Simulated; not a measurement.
# EuNiGe3: parallel and opposed starts, part 2 of 2

Does EuNiGe3 prefer parallel or opposed moments?

Plane-wave spin-polarised DFT; first run at LDA with U = 7.8 eV on Eu f; each input names its own settings.

So far, largest site moment (μB): step 2 (run 1 (ferro ++)) 6.90; step 3 (start moments [7.0, -1.0, 0.0, 0.0, 0.0] μB, initial order …) 6.90.

## (4) Start 3: antiferro q=(0,0,1/2) +−+−

Level of this step: LDA with U = 7.8 eV on Eu f; plane-wave spin-polarised DFT, collinear, default PAW files, self-consistent single point.

Wavevectors q are in fractions of the reciprocal vectors of the first cell as typed.

This order needs a doubled cell of 10 atoms.

Contents of input.yaml:

```yaml
crystal:
  lattice:
    - [-2.16576158, 2.16576158, 4.90647987]
    - [2.16576158, -2.16576158, 4.90647987]
    - [4.33152316, 4.33152316, -9.81295974]
  atoms:
    - { symbol: Eu, position: [0.00163299, 0.00163299, 0.0], spin: 7.0 }
    - { symbol: Eu, position: [0.00163299, 0.00163299, 0.5], spin: -7.0 }
    - { symbol: Ni, position: [0.34593768, 0.34593768, 0.0], spin: 1.0 }
    - { symbol: Ni, position: [0.34593768, 0.34593768, 0.5], spin: -1.0 }
    - { symbol: Ge, position: [0.24737291, 0.74737291, 0.25] }
    - { symbol: Ge, position: [0.24737291, 0.74737291, 0.75] }
    - { symbol: Ge, position: [0.74737291, 0.24737291, 0.25] }
    - { symbol: Ge, position: [0.74737291, 0.24737291, 0.75] }
    - { symbol: Ge, position: [0.58318451, 0.58318451, 0.0] }
    - { symbol: Ge, position: [0.58318451, 0.58318451, 0.5] }
magnetization:
  spin_polarized: true
kpoints:
  mp_grid: { grid: [12, 12, 6] }
hamiltonian:
  xc: lda
  hubbard:
    sites: [{ species: Eu, l: f, u_eff: 7.8 }]
    projectors: ortho-atomic
scf:
  occupations: { method: fermi_dirac, width: 0.1 }
  lower_state_search: "off"
checkpoint:
  write: ground.run
  compress: false
  write_wavefunctions: false
  write_every: 100000
```

Command:

```bash
$ dft run input.yaml --threads 4 --pin off --max-ram 8192MiB --backend cpu --events-out ev --progress --plain --runs-dir out
```

Numbers of over 12 decimals in the logs are rounded to 6 here.

Output:

```text
[...]
Crystal: 10 atoms, lattice volume = 184.112 Å³
Basis set: ecut = 420 eV, 3591 PW (Γ)
Bands: 102, of which v1, the nominal top of the filled ones, is band 77 counted from 1 (76 counted from 0)
Symmetry: 4 space group operations
[...]
k-points: 154 of 864 (time reversal used)
[...]
Starting moments: Σ|m| = 16 μB on 4 of 10 sites
[...]
Free energy (F): -53977.445623 eV
[...]
Internal energy: -53977.331835 eV  (E = F + TS)
E sigma→0 (E₀):  -53977.388729 eV
Entropy (-TS):   -0.113789 eV (-11.379 meV/atom)
Fermi energy:    12.867164 eV
[...]
Occupation matrices written to <dir>
[key lines of the parts left out:]
SCF converged after 17 iterations
Magnetization: 0.0000 μB (77.0000 up, 77.0000 down)
```

Wall time 1.7 min (4 threads of Intel Xeon at 2.60GHz (Ice Lake), shared host); peak memory 4 GiB.

Site moment by atom:

```
atom  site moment (μB)
 Eu1              6.91
 Eu2             -6.91
 Ni3             -0.01
 Ni4              0.01
 Ge5              0.00
 Ge6              0.00
 Ge7              0.00
 Ge8              0.00
 Ge9              0.00
Ge10              0.00
```

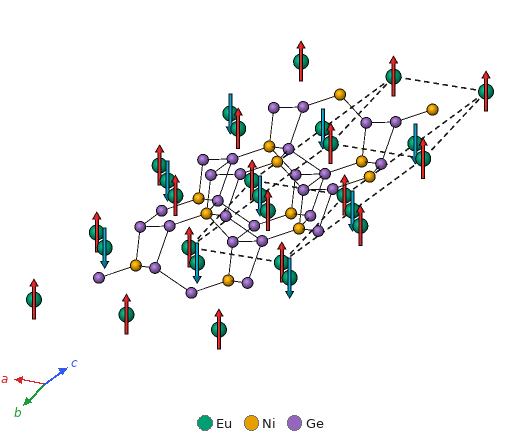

Site moment as arrows, the longest 6.91 μB. Up and down stand for the sign. Arrows give size and sign along the axis of quantisation, drawn up and down the page. The two directions have two colours. 2×2×1 cells are drawn. Some periodic images of atoms are drawn too.

The run ends antiferromagnetic, with moments up to 6.91 μB; some typed moments fell under 0.15 μB, 0.0632 meV an atom above the first run in free energy.

## (5) Order 4, typed as antiferro q=(0,1/2,0) +−+−

The density is converged from the given moments; the state reached depends on that start.

This order needs a doubled cell of 10 atoms.

This run holds the same structure in another cell (b 5.784 → 11.568 Å, c 11.568 → 5.784 Å).

input.yaml, the sections that differ from step 4:

```yaml
crystal:
  lattice:
    - [-2.16576158, 2.16576158, 4.90647987]
    - [4.33152316, -4.33152316, 9.81295974]
    - [2.16576158, 2.16576158, -4.90647987]
  atoms:
    - { symbol: Eu, position: [0.00163299, 0.000816495, 0.0], spin: 7.0 }
    - { symbol: Eu, position: [0.00163299, 0.500816495, 0.0], spin: -7.0 }
    - { symbol: Ni, position: [0.34593768, 0.17296884, 0.0], spin: 1.0 }
    - { symbol: Ni, position: [0.34593768, 0.67296884, 0.0], spin: -1.0 }
    - { symbol: Ge, position: [0.24737291, 0.373686455, 0.5] }
    - { symbol: Ge, position: [0.24737291, 0.873686455, 0.5] }
    - { symbol: Ge, position: [0.74737291, 0.123686455, 0.5] }
    - { symbol: Ge, position: [0.74737291, 0.623686455, 0.5] }
    - { symbol: Ge, position: [0.58318451, 0.291592255, 0.0] }
    - { symbol: Ge, position: [0.58318451, 0.791592255, 0.0] }
kpoints:
  mp_grid: { grid: [12, 6, 12] }
# magnetization, hamiltonian, scf, checkpoint: as in step 4
```

Output:

```text
[...]
Crystal: 10 atoms, lattice volume = 184.112 Å³
Basis set: ecut = 420 eV, 3569 PW (Γ)
Bands: 102, of which v1, the nominal top of the filled ones, is band 77 counted from 1 (76 counted from 0)
Symmetry: 2 space group operations
[...]
k-points: 242 of 864 (time reversal used)
[...]
Starting moments: Σ|m| = 16 μB on 4 of 10 sites
[...]
Free energy (F): -53977.447562 eV
[...]
Internal energy: -53977.333879 eV  (E = F + TS)
E sigma→0 (E₀):  -53977.390720 eV
Entropy (-TS):   -0.113683 eV (-11.368 meV/atom)
Fermi energy:    12.866459 eV
[...]
Occupation matrices written to <dir>
[key lines of the parts left out:]
SCF converged after 17 iterations
Magnetization: 0.0000 μB (77.0000 up, 77.0000 down)
```

Run time: 2.8 min. Hardware: 4 threads; peak memory 5.9 GiB; 11 min of CPU time.

The run ends antiferromagnetic, with moments up to 6.91 μB; some typed moments fell under 0.15 μB, 0.131 meV an atom below the first run in free energy.

## (6) The states side by side

Lowest of the starts tried; no proof of the ground state; magnetic atoms are those with over 0.25 μB in the lowest state with moments; «order kept» is no where a typed moment turned over or fell under 0.15 μB. Ranking, by row:

```
               typed order        final state  order kept  energy over the lowest (meV an atom)  energy (meV a magnetic atom)  largest moment (μB)  net moment (μB a cell)  atoms
antiferro q=(0,1/2,0) +-+-  antiferromagnetic          no                                     0                             0                6.908                       0     10
                  ferri +-      ferromagnetic          no                                 0.131                         0.654                6.902                   6.981      5
                  ferro ++      ferromagnetic          no                                 0.131                         0.654                6.902                   6.981      5
antiferro q=(0,0,1/2) +-+-  antiferromagnetic          no                                 0.194                         0.969                6.907                       0     10
```

## (7) Summary of results

| Quantity | Value |
| --- | --- |
| lowest state found | antiferromagnetic (typed antiferro q=(0,1/2,0) +−+−) |
| largest site moment in that state | 6.91 μB |
| net moment a cell in that state | 0 μB |
| next state | ferromagnetic, 0.654 meV a magnetic atom higher |

Of the runs that finished, the antiferromagnetic state from the start «antiferro q=(0,1/2,0) +−+−» lies lowest, with moments up to 6.91 μB, 0.65 meV a magnetic atom below the next, a ferromagnetic state. The two lowest states lie so close that the mesh, the functional or spin–orbit coupling could swap them.

**Limits.** Only free energies at a smearing of 0.1 eV are compared; with states at the Fermi level the differences shift at zero width. Only 3 distinct end states were reached, which is no proof of the ground state: further patterns and wavevectors are not in the ranking. The cell is a computed entry of a database, at its computed volume; whether it is the phase that this substance takes at low temperature was not checked, so the results belong to this structure alone. The program's own search for lower states was off in the run that this rests on. The 4f shell is half filled, so it carries no orbital moment to first order.

[Logs and program files are shortened in this print: banners, set-up blocks, solver, clock and traceback lines can be left out without a mark of their own.]

[Logs are printed without paths, hosts, clocks, repeated set-up lines and the standing remarks that a program may print on its own settings, such as how far it seeks lower states.]

[Hosts, paths, dates, database ids (printed as entryN), source tags and the programs' standing remarks are cut or masked in the printed files.]

[Where a cell is said to come from a database of computed structures, the database is the Materials Project.]
